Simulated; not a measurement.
# Gd₄Co₃: which moments are parallel?

Gd₄Co₃ in the triclinic space group P1̄. Collinear spins, PBEsol+U. Red arrows stand for moments up, blue ones for moments down; the arrows' direction in space is only a way to draw them. Other atoms are drawn small. Thin lines mark a cell that repeats in the calculation.

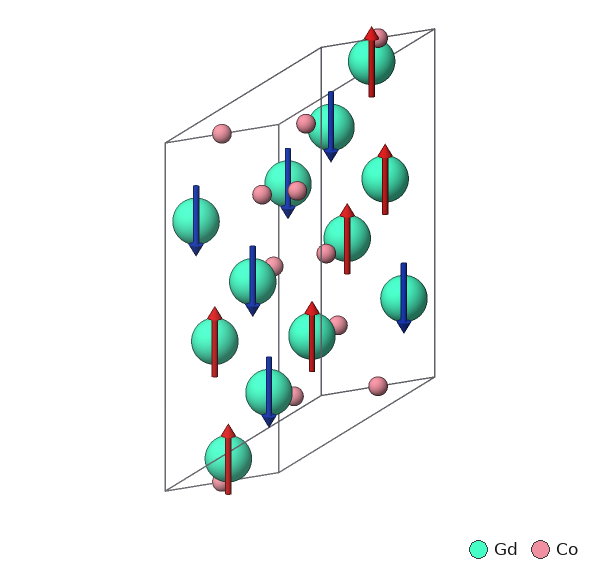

The Gd atoms carry 7.06 to 7.12 μB each, as the program attributes them to the atoms. Weaker moments, up to 0.32 μB on Co, have no arrow. Counted once each, as many moments point up as down, so the order is antiferromagnetic. One run doesn't tell whether another order has a lower energy.

The run (SCF, PBEsol+U, spin-polarised, Gd4Co3, 21 atoms, k-mesh 10×4×4, cutoff 420 eV) took 65 s on 1 × NVIDIA GB200 (shared by up to 2 runs) with 32 threads of Arm Neoverse V2, shared host.
